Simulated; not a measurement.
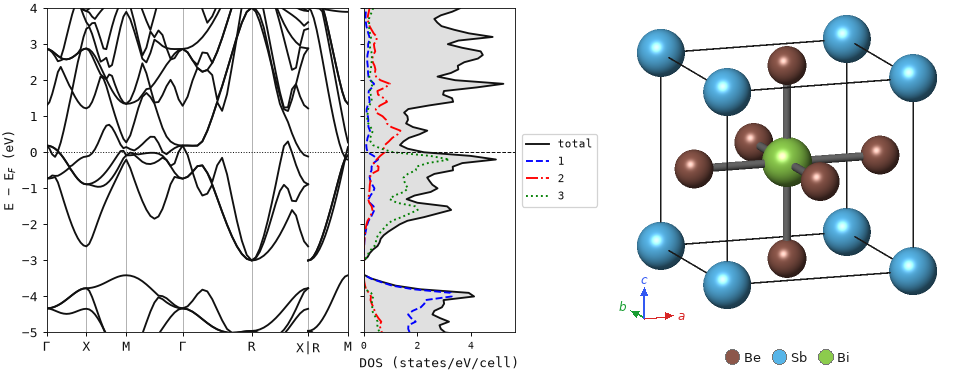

Band structure and density of states, beside the structure. Energies are counted from the Fermi level. The partial curves are projected on Löwdin-orthogonalised atomic shells; they sum to less than the total at higher energies, where shells without a projector contribute.

System: Be3BiSb, space group Pm-3m (No. 221), 5 atoms in the cell; a = 4.78 Å, b = 4.78 Å, c = 4.78 Å, α = 90.00°, β = 90.00°, γ = 90.00°.

Computed with an electronic-structure code: DFT PBE, scalar-relativistic, plane waves, PAW, no spin polarisation, 8×8×8 k mesh, 420 eV cutoff, Gaussian smearing of 0.1 eV.

> Assign each number in the legend. The candidates: Be, Bi, Sb.

1 is Bi; 2 is Be; 3 is Sb.

> Does this material conduct, going by its bands?

A metal: 2 bands cross the Fermi level along this path.

The structure is an invented one, so it need not be a known or stable phase. Spin-orbit coupling is left out, which matters for Bi.

Time and hardware: the PBE single point behind this (5 atoms in its input) took 68 s of wall time on one thread of Arm Neoverse V1, with a peak memory of 0.44 GiB. The host was shared, so the time is rough. The program was a development build.
